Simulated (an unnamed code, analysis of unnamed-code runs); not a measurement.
# Charge state +2 of Fe_Li in LiCl (Fm-3m), part 2 of 2

Aim: the structure, spin and electronic states of Fe_Li in LiCl (Fm-3m) with charge +2. The model is a cell of 64 host atoms with 1 Li taken out and 1 Fe put in.

unnamed code; plane-wave PAW DFT, LDA; relaxation and single points of a defect supercell at fixed charge in a uniform background.

So far: Set-up; Relaxation, LDA.

### 2. Relaxation, LDA (continued)

Level of this step: plane-wave PAW DFT, LDA; relaxation of all atoms of a defect supercell at fixed charge in a uniform background (unnamed code).

The steps of the relaxation:

```csv
step,energy less that of the first step (eV),largest force component (eV/Å)
1,0.0000,1.2024
2,-1.1111,0.3508
3,-1.3017,0.0257
4,-1.3030,0.0043
```

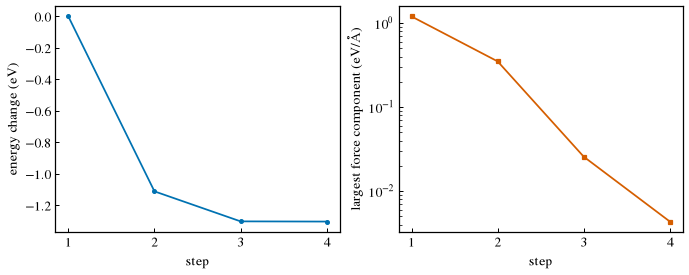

Energy and largest force along the relaxation.

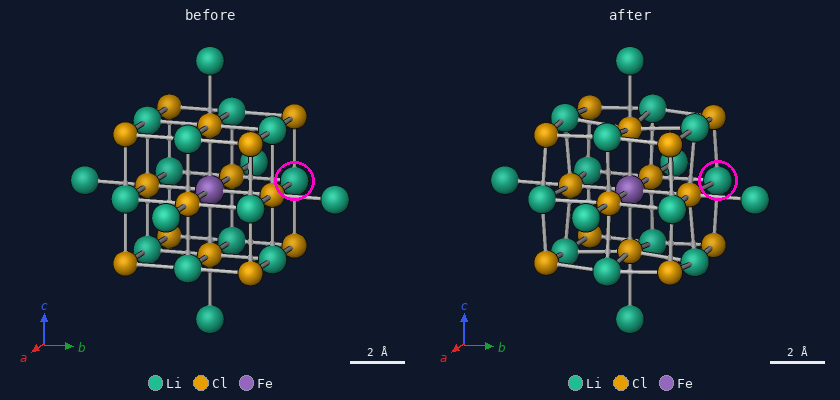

Before and after: the atoms that start within 5 Å of the centre. Li28, which moves most, is ringed if it is among them.

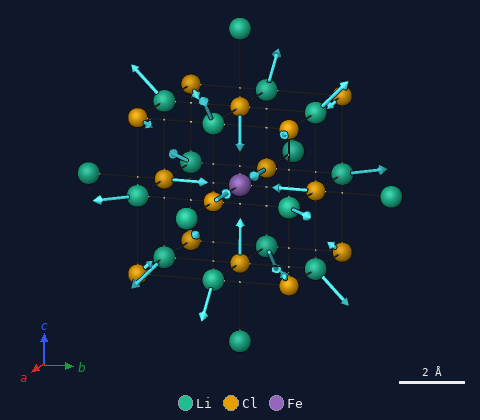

Displacements in the relaxation from the typed sites near the centre, exaggerated, the mean shift taken out; the longest in the cell stands for 0.14 Å.

The atoms that moved most (Å, from the sites as typed, ahead of the random displacement, the mean shift of all atoms taken out):

```csv
atom,dx,dy,dz,length
Li28,-0.099,0.098,0.001,0.139
Li27,-0.099,0.000,0.097,0.139
Li12,-0.099,-0.097,0.000,0.139
Li50,-0.001,0.098,-0.098,0.139
Li19,-0.098,0.000,-0.098,0.138
Li51,0.098,0.000,-0.098,0.138
Li42,0.001,-0.098,0.098,0.138
Li44,0.098,-0.098,-0.001,0.138
```

The largest force component ends at 0.0043 eV/Å, within the tolerance of 0.01 eV/Å. The energy fell by 1.30 eV, counted from the randomly displaced start.

Neighbours of Fe57 at the end:

```csv
atom,distance (Å)
Cl46,2.351
Cl61,2.352
Cl62,2.352
Cl31,2.352
Cl63,2.352
Cl53,2.352
Li59,3.648
Li60,3.648
Li58,3.648
Li34,3.649
Li19,3.649
Li44,3.649
Li42,3.649
Li50,3.649
Li51,3.649
Li12,3.649
```

### 3. Single point on the relaxed structure

This run also reports how far each state near the gap is spread, and the spin density at the nuclei.

qp2_M5.point/input.yaml reads:

```yaml
crystal:
  checkpoint: "../qp2_M5.relax_smeared.run"
  host: checkpoint
total_charge: 2
basis:
  ecutwfc: 420
  xc_grid: 2
hamiltonian:
  xc: lda
kpoints:
  mp_grid: { grid: [1, 1, 1] }
magnetization:
  spin_polarized: true
  initial_magnetization: 5
  spin_locking: { lock_magnetization: hard }
scf:
  occupations: { method: fermi_dirac, width: 0.01 }
  max_iter: 80
output:
  forces: true
  eigenvalues: true
  charged_corrections:
    epsilon: 3.15
    static_epsilon: 9.36
    defect_position: [0.5, 0.5, 0.5]
  eigenstates: { localisation: true }
  populations: true
  efg: {}
  band_densities: [{ bands: [v1, v1] }, { bands: [c1, c1] }]
  write_density: true
  write_potential: true
  volumetric_format: npy
checkpoint:
  write: "../qp2_M5.point.run"
  compress: false
  write_wavefunctions: false
  write_every: 100000
```

The run is started by

```bash
> dft run input.yaml --threads 4 --pin off --max-ram 7536MiB --backend cpu --events-out ev --progress --plain --runs-dir out
```

Numbers of over 12 decimals in the logs are rounded to 6 here.

Log:

```text
[...]
crystal.checkpoint: the structure is that of <dir>, a `relax` run, at its step 4: its result, under lda at a charge of 2 e; 64 atoms read, 1 with a starting moment; no density is read with it (checkpoint.read); crystal.structure_sha256 for this input is
[...]
Crystal: 64 atoms, lattice volume = 978.845 Å³
Basis set: ecut = 420 eV, 19213 PW (Γ), exchange–correlation on 144×144×144 points (8 copies of the dense FFT grid, shifted against one another)
Bands: 232, of which v1, the nominal top of the filled ones, is band 166 counted from 1 (165 counted from 0)
Symmetry: 1 space group operations
[...]
k-points: 1
[...]
Starting moments: Σ|m| = 5 μB on 1 of 64 sites
[...]
SCF iter   1: F=—  HF=-44210.566719 eV  |F-HF|=—  |Δ(HF+E_count)|=         —  Δρ=5.87e-2 (↑2.95e-2 ↓5.87e-2)  dr2=7.71e1  dr2_m=2.43e0  M=5.000 μB ∫|m|=5.001 μB  β_m=0.30  ethr=3.10e-3  ⟨swp⟩=9.0  Hψ=2438  notcnv=0  defer=66
[...]
spin=Collinear: Resta preconditioning applied to the charge; magnetization (m = ρ↑ − ρ↓) channel mixes plain (no charge-response kernel on spin).
SCF iter   2: F=—  HF=-44207.890908 eV  |F-HF|=—  |Δ(HF+E_count)|=    2.68e0  Δρ=2.04e-2 (↑1.11e-2 ↓2.04e-2)  dr2=6.93e0  dr2_m=6.24e-1  M=5.000 μB ∫|m|=5.026 μB  β_m=0.28  ethr=3.10e-3  ⟨swp⟩=3.5  Hψ=902  notcnv=0  defer=107
[...]
SCF iter  11: F=-44206.165845 eV  HF=-44206.165846 eV  |F-HF|=6.81e-8  |Δ(HF+E_count)|=   1.85e-8  Δρ=2.02e-6 (↑4.56e-7 ↓2.02e-6)  dr2=7.74e-8  dr2_m=6.33e-9  M=5.000 μB ∫|m|=5.028 μB  ethr=3.02e-11  ⟨swp⟩=30.5  Hψ=5263  notcnv=0
SCF 1 converged in 11 iterations: F = -44206.165845 eV  dr2 = 7.74e-8
[...]
SCF converged after 11 iterations
Magnetization: 5.0000 μB (168.0000 up, 163.0000 down)
Absolute magnetization: 5.0282 μB (∫|ρ↑−ρ↓|, with the PAW one-centre terms)
[...]
Per-site moments (μB) at R_I (Å): [(-8.681906840844047e-6, 1.030249), (5.870694522743074e-5, 1.014944), (5.900805926613562e-5, 1.015057), [... 61 left out ...]
Free energy (F): -44206.165845 eV
[...]
Internal energy: -44206.165845 eV  (E = F + TS)
E sigma→0 (E₀):  -44206.165845 eV
Fermi energy:    3.112006 (↑ 5.778526, ↓ 3.033425) eV
[...]
--- Forces (eV/Å), atoms counted from 1 ---
  atom   1  Li    -0.00119587     0.00154118    -0.00008866
  atom   2  Li    -0.00058779    -0.00250697    -0.00054572
  [... 28 atoms left out ...]
  atom  31  Cl     0.00163909     0.00034705     0.00123851
  [... 10 atoms left out ...]
  atom  42  Li    -0.00097228     0.00047601     0.00034850
  [... 1 atom left out ...]
  atom  44  Li     0.00053726    -0.00020290     0.00041963
  [... 1 atom left out ...]
  atom  46  Cl     0.00006204     0.00019531     0.00066776
  [... 6 atoms left out ...]
  atom  53  Cl     0.00156937    -0.00115331     0.00201553
  [... 3 atoms left out ...]
  atom  57  Fe    -0.00054842     0.00052696    -0.00120200
  [... 1 atom left out ...]
  atom  59  Li     0.00176026    -0.00010456     0.00067859
  [... 1 atom left out ...]
  atom  61  Cl    -0.00121034     0.00000446    -0.00094242
  atom  62  Cl     0.00060817    -0.00163052     0.00000764
  atom  63  Cl    -0.00224679    -0.00055145    -0.00040174
  [... 1 atom left out ...]
  max |Σ_I F_I| component: 1.18e-5 eV/Å
--- PAW observables at the nuclei: V_zz in 10²¹ V/m², potentials from the cell's mean, atoms counted from 1 ---
  [... 60 lines on atoms farther from the defect left out ...]
  atom  31  Cl V_zz =    +8.040697   η = 0.0007   by run symmetry: allowed
            electrostatic potential = -1773.298630 V   contact ρ = 23905.148615 e/Å³   contact ρ_s (e/Å³): all electrons +0.505880, valence +0.581641
  [... 20 lines on atoms farther from the defect left out ...]
  atom  42  Li V_zz =    -0.042943   η = 0.4491   by run symmetry: allowed
[...]
atom  44  Li V_zz =    -0.042908   η = 0.4524   by run symmetry: allowed
[...]
atom  46  Cl V_zz =    +8.039332   η = 0.0009   by run symmetry: allowed
[...]
atom  53  Cl V_zz =    +8.042021   η = 0.0004   by run symmetry: allowed
[...]
atom  57  Fe V_zz =    +0.007504   η = 0.8290   by run symmetry: allowed
[...]
atom  59  Li V_zz =    -0.042802   η = 0.4469   by run symmetry: allowed
[...]
atom  61  Cl V_zz =    +8.039848   η = 0.0003   by run symmetry: allowed
[...]
atom  62  Cl V_zz =    +8.037825   η = 0.0002   by run symmetry: allowed
[...]
atom  63  Cl V_zz =    +8.038115   η = 0.0005   by run symmetry: allowed
[...]
--- Charged-cell corrections in eV (Makov–Payne, q = +2.000 e, ε = 3.150 of the electrons, 9.360 with the ions) ---
[...]
E_corr1          = +2.612592  (monopole, q²α_M/2εL)
  F Makov-Payne    = n/a  (the rows are of the electrons' constant alone; dft place-levels tells what screens the charge)
[...]
--- Band table (eV) ---
[...]
--- Löwdin populations: 64 sites ---
  site symbol       q [e]    m [muB]
     0     Li      2.3340    -0.0000
     1     Li      2.3356    -0.0001
  [... 28 atoms left out ...]
    30     Cl      7.4349     0.1778
  [... 10 atoms left out ...]
    41     Li      2.3403     0.0003
  [... 1 atom left out ...]
    43     Li      2.3403     0.0003
  [... 1 atom left out ...]
    45     Cl      7.4348     0.1779
  [... 6 atoms left out ...]
    52     Cl      7.4351     0.1776
  [... 3 atoms left out ...]
    56     Fe     14.7780     3.7417
  [... 1 atom left out ...]
    58     Li      2.3403     0.0003
  [... 1 atom left out ...]
    60     Cl      7.4349     0.1778
    61     Cl      7.4349     0.1778
    62     Cl      7.4350     0.1777
  [... 1 atom left out ...]
  spilling = 0.006459 (of n_electrons = 331.000000)
--- Band densities, each state counted as filled ---
  window                                       electrons  max residual (eV)  cut levels
  bands: [v1, v1]                    1.000000 + 1.000000             4.8e-5           2
  bands: [c1, c1]                    1.000000 + 1.000000             5.2e-5           2
```

Run time: 25 s. Hardware: 4 threads of Arm Neoverse V2, shared host; peak memory 1.6 GiB; 96 s of CPU time.

Reading the cycles: dr2 is the Hartree energy of the density residual (eV), the measure of convergence; HF is the Harris–Foulkes estimate of the energy, which meets the free energy F at convergence.

From eigenstates.tsv, first k-point; energies on the run's zero. The participation number counts the atoms that a state is spread over, of 64; bands count from 0.

```csv
spin,band,energy (eV),occupation,participation,largest share on,share
down,157,2.418,1.00,9.7,Cl14,0.12
down,158,2.419,1.00,10.3,Cl7,0.19
down,159,2.419,1.00,10.2,Cl5,0.16
down,160,2.617,1.00,33.6,Cl39,0.05
down,161,2.617,1.00,34.3,Cl6,0.04
down,162,2.618,1.00,34.2,Cl5,0.04
down,163,3.449,0.00,1.6,Fe57,0.79
down,164,3.449,0.00,1.6,Fe57,0.79
down,165,3.450,0.00,1.6,Fe57,0.79
down,166,4.802,0.00,2.2,Fe57,0.65
down,167,4.803,0.00,2.2,Fe57,0.65
up,162,2.416,1.00,10.2,Cl5,0.16
up,163,2.603,1.00,32.7,Cl39,0.05
up,164,2.603,1.00,33.5,Cl6,0.05
up,165,2.603,1.00,33.3,Cl5,0.05
up,166,2.778,1.00,6.1,Fe57,0.31
up,167,2.779,1.00,6.1,Fe57,0.31
up,168,8.771,0.00,14.6,Fe57,0.21
up,169,9.057,0.00,54.5,Li49,0.04
up,170,9.057,0.00,52.5,Li41,0.04
up,171,9.057,0.00,54.4,Li25,0.04
up,172,9.148,0.00,54.8,Cl16,0.02
```

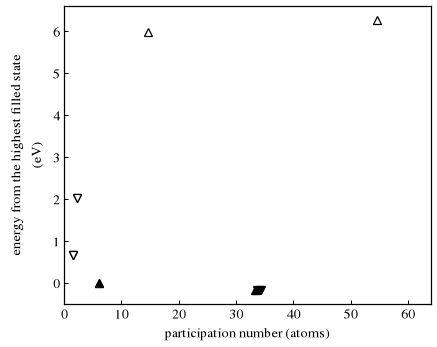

States next to the filling edge at the first k-point: energy against spread. Filled marks are occupied, open marks empty; triangles up and down are the spins.

Under LDA at the zone centre alone, the highest filled state is spin up, spread over 6 of 64 atoms, and the lowest empty one, 0.67 eV above it, is spin down, spread over 2 of 64 atoms.

Löwdin populations of the atoms near the centre, and their excess over far atoms of the same element, which can also hold differences between inequivalent host sites (the log counts sites from 0):

```csv
atom,distance from the centre (Å),electrons,excess
Fe57,0.00,14.778,-
Cl61,2.35,7.435,-0.145
Cl46,2.35,7.435,-0.145
Cl63,2.35,7.435,-0.144
Cl62,2.35,7.435,-0.144
Cl31,2.35,7.435,-0.145
Cl53,2.36,7.435,-0.144
Li59,3.64,2.340,0.005
```

The largest moments in the atoms' spheres: Fe57 3.72, Cl46 0.12, Cl31 0.12, Cl61 0.12, Cl62 0.12, Cl63 0.12 μB.

Contact couplings A = (2/3) μ0 ge μB gN μN ρs / (2S h), for each element's most abundant magnetic isotope:

```csv
atom,isotope,distance from the centre (Å),contact spin density (e/Å³),A (MHz)
Fe57,57Fe,0.00,-3.41,-14.6
Cl46,35Cl,2.35,0.506,6.6
Cl31,35Cl,2.35,0.506,6.6
Cl53,35Cl,2.36,0.506,6.6
Cl61,35Cl,2.35,0.506,6.6
Cl62,35Cl,2.35,0.506,6.6
Cl63,35Cl,2.35,0.506,6.6
Li49,7Li,4.96,0.0184,0.9
Li25,7Li,4.96,0.0184,0.9
Li41,7Li,4.96,0.0184,0.9
```

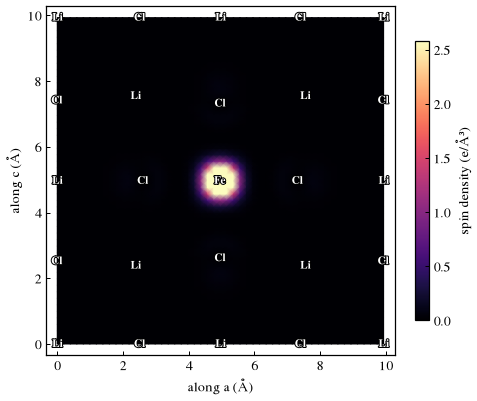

Spin density in the ac plane at fractional y = 0.500, through the centre, with atoms of Li and Cl and Fe within 0.45 Å of it.

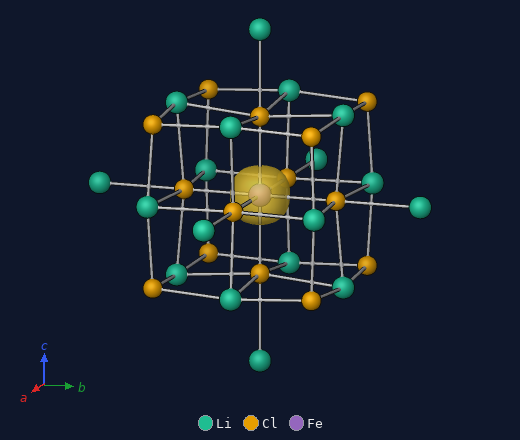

Surface of spin density = 0.16 e/Å³, which holds about 70 % of the integral of its size. Atoms within 5.5 Å of the centre are drawn.

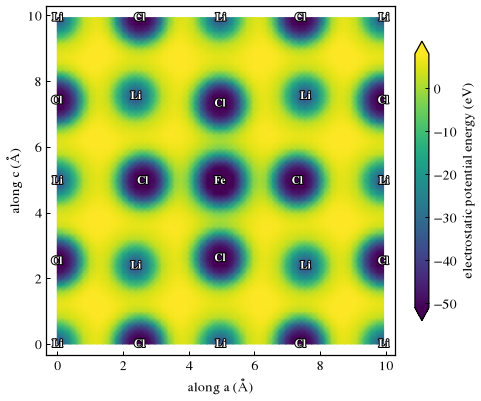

Electrostatic potential energy in the ac plane at fractional y = 0.500, through the centre, with atoms of Li and Cl and Fe within 0.45 Å of it. With pseudopotentials it is smooth inside the atoms' cores, unlike the true potential.

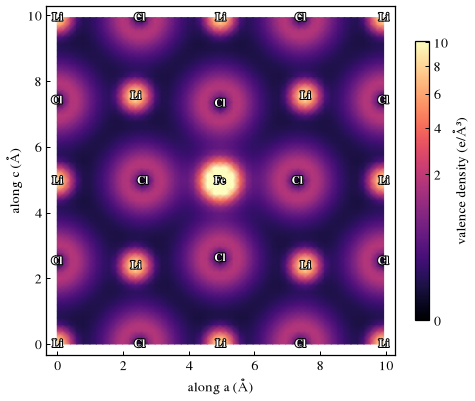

Valence density in the ac plane at fractional y = 0.500, through the centre, with atoms of Li and Cl and Fe within 0.45 Å of it. It is the smooth field of the valence electrons, not physical close to the nuclei. The colour scale is stretched toward low values.

From the caveats of place-levels on the LDA run of this state at the zone centre alone, each cut to its opening words:

- charge +2 (5 μB): it parts from the run that its charge is read beside by 2 carriers, of which the mean alone is read, by its potential at epsilon 3.15, taken for that of held [...]
- charge +2 (5 μB): its only k-point is the zone centre, where a defect's energies can be off by tenths of an eV or more
- charge +2 (5 μB): flagged: stability check not made

### 4. Outcome

| Item | Value |
| --- | --- |
| charge | +2 |
| total moment | 5.00 μB, locked in the input |
| energy gained in the first finished relaxation of this state as set up | 1.30 eV, from the randomly displaced start |
| largest displacement from the ideal sites | 0.14 Å |
| neighbours of Fe57 | Cl 2.35, Cl 2.35, Cl 2.35, Cl 2.35, Cl 2.35, Cl 2.35 Å |
| move of Fe57 off its site | 0.00 Å |
| highest filled state at the first k-point | spin up, spread over 6 of 64 atoms |
| lowest empty state at the first k-point | 0.67 eV above it, spin down, spread over 2 of 64 atoms |
| largest moment in an atom's sphere | 3.72 μB on Fe57 |
| largest contact hyperfine coupling | -14.6 MHz (57Fe, Fe57) |

At charge +2 the cell relaxes by 1.30 eV from its start (a figure that depends in part on that start) in its first finished relaxation; after the last one (LDA) atoms stand up to 0.14 Å from the ideal sites; at the first k-point the highest filled state is spread over 6 of 64 atoms and the lowest empty one lies 0.67 eV above it. place-levels (LDA) holds charge +2 at 5 μB (lowest) and 3 μB (0.26 eV over the lowest). The energy fell by 1.303 eV from the randomly displaced start; against the sites as typed, Li28 ends farthest off, by 0.14 Å, once the mean shift is taken out. Against a neutral run at the same places, place-levels reads the difference in charge as narrow (1.14 Å where it is widest against the cell, wide from 1.72 Å); the carrier so read can be that of either run. What this leaves open: sampling at the zone centre alone can move energies of charged and open-shell states by tenths of an eV or more in cells of this size; LDA makes the gap too small and tends to spread out bound carriers.

[Logs are printed without paths, hosts, clocks, repeated set-up lines and the standing remarks that a program may print on its own settings, such as how far it seeks lower states.]

[Hosts, paths, dates, database ids (printed as entryN), source tags and the programs' standing remarks are cut or masked in the printed files.]

[A defect's name tells the site on which it was built; relaxed atoms can leave that site.]

[For some hosts the program warned that the k-mesh of the response run may be too coarse for force constants and the static dielectric constant; such warnings are not shown here.]
